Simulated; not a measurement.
# HoClO: what the fields show

Input file:

```
crystal:
  lattice:
    - [1.8606713936, 1.07425913, 9.2635846049]
    - [-1.8606713936, 1.07425913, 9.2635846049]
    - [0.0, -2.14851826, 9.2635846049]
  atoms:
    - { symbol: Ho, position: [0.7830021713, 0.7830021713, 0.7830021713] }
    - { symbol: Ho, position: [0.2169978287, 0.2169978287, 0.2169978287] }
    - { symbol: Cl, position: [0.6119106003, 0.6119106003, 0.6119106003] }
    - { symbol: Cl, position: [0.3880893997, 0.3880893997, 0.3880893997] }
    - { symbol: O, position: [0.8632657144, 0.8632657144, 0.8632657144] }
    - { symbol: O, position: [0.1367342856, 0.1367342856, 0.1367342856] }
basis:
  ecutwfc: 690
kpoints:
  mp_grid: { grid: [6, 6, 6] }
hamiltonian:
  xc: pbe
  pseudopotentials:
    kind: paw
    paw: { Ho: "pseudopotentials/pbe/nc/lanthanide_3plus/Ho.nc.paw" }
scf:
  occupations: { method: gaussian, width: 0.02 }
output:
  forces: true
  stress: true
  eigenvalues: true
  write_density: true
  write_potential: true
  elf: true
  volumetric_format: npy
relax:
  adjacent_minimum: "off"
  f_tol: 0.01
  max_steps: 30
  cell: { stress_tol: 0.1, fix: [volume] }
```

Run with:

```sh
dft run input.yaml --threads 1 --pin off --max-ram 2816MiB --backend cpu --events-out ev --progress --plain --runs-dir out
```

Below, planes, directions and counts refer to the conventional cell (a = 3.75 Å, b = 3.75 Å, c = 27.42 Å, α = 90.00°, β = 90.00°, γ = 120.00°).

The fields are those of the run's last geometry, not of the input's.

Space group R-3m; a generated structure, not necessarily the stable one; changed on purpose from its base cell (volume × 0.88, shape and atoms relaxed); computed pressure about 3 GPa in this cell; computed without spin polarisation; no Hubbard U on the f states and no spin–orbit coupling.

These are results of DFT PBE, scalar-relativistic, plane waves, PAW; 4f electrons in the core of a trivalent norm-conserving potential, not measurements.

The density is the valence pseudo-density of a pseudopotential calculation; it isn't the true density close to the nuclei.

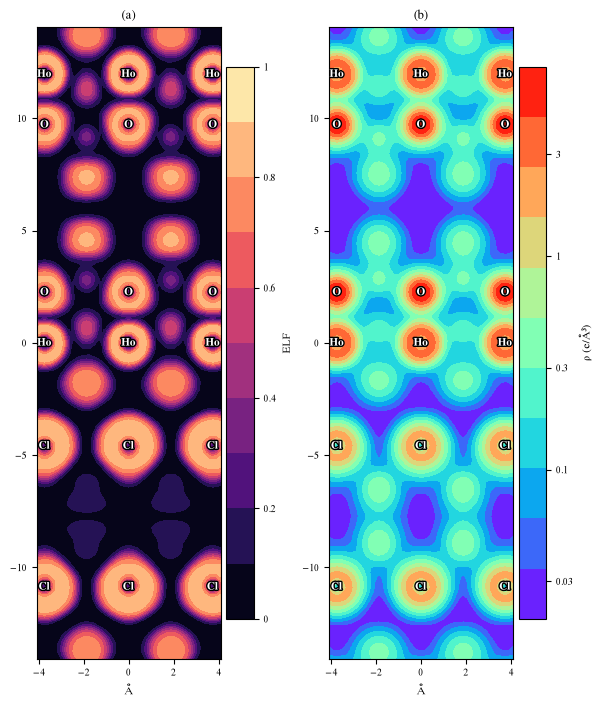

Figure 1. (a) ELF; (b) valence pseudo-density on the (100) plane of the conventional cell.

What do the fields say about this system?

Atoms in the plane: Ho, Cl and O.
Ho–O (2.25 Å): ρ is about 0.47 e/Å³ halfway; the ELF peaks at about 0.85 in the valence shell of O, 0.6 Å from its nucleus, and drops to about 0.15 between the two atoms: no localised pair shows between them.
Between the atoms the lowest density in this plane is 0.005 e/Å³.
The features right at Ho lie inside the core regions, where the map follows smoothed inner orbitals and isn't to be read closely.

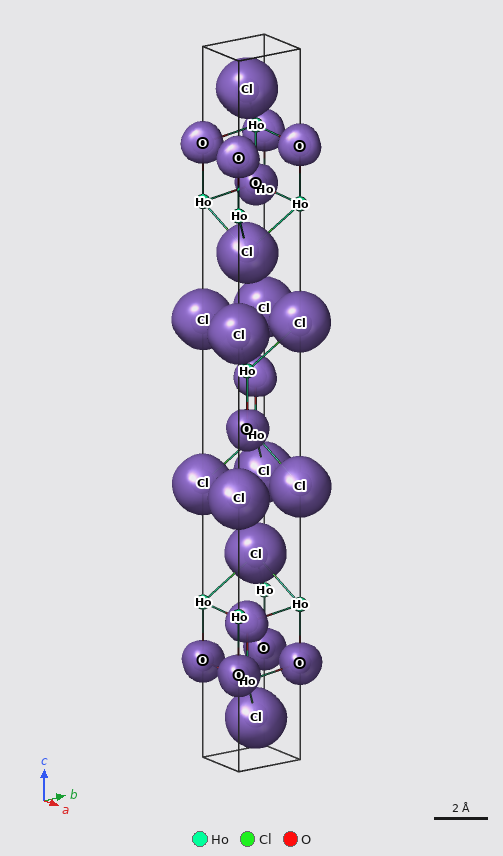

Figure 2. Isosurface of the ELF at 0.75 (purple), seen slightly off an axis. Core shells and regions of very low density are left out. Sticks mark near contacts.

Identify the bonds, lone pairs and shells in this picture.

The ELF exceeds this value in six regions wrapped around Cl (the valence shell of each) and six regions wrapped around O (the valence shell of each), counted in one cell of 18 atoms. Regions shared between cells count once. Profiles from the grid: Ho–O (2.24 Å): the ELF peaks at about 0.85 in the valence shell of O, 0.6 Å from its nucleus, and drops to about 0.15 between the two atoms: no localised pair shows between them. Ho–Cl (2.77 Å): the ELF peaks at about 0.85 in the valence shell of Cl, 0.8 Å from its nucleus, and is about 0.20 at the midpoint (no shared electron pair shows on this line).

Does the calculation make it a metal, or give it a gap?

It is gapped, with a Kohn–Sham gap of 4.4 eV on the k-point mesh (the band edges may lie off the mesh, which would make the gap smaller).

Cost: a run of the PBE fixed-volume relaxation behind this (6 atoms in its input) took 38 s of wall time on one thread of Intel Xeon Gold 6455B (Sapphire Rapids), with a peak memory of 0.54 GiB. The host was shared, and the program was a development build.
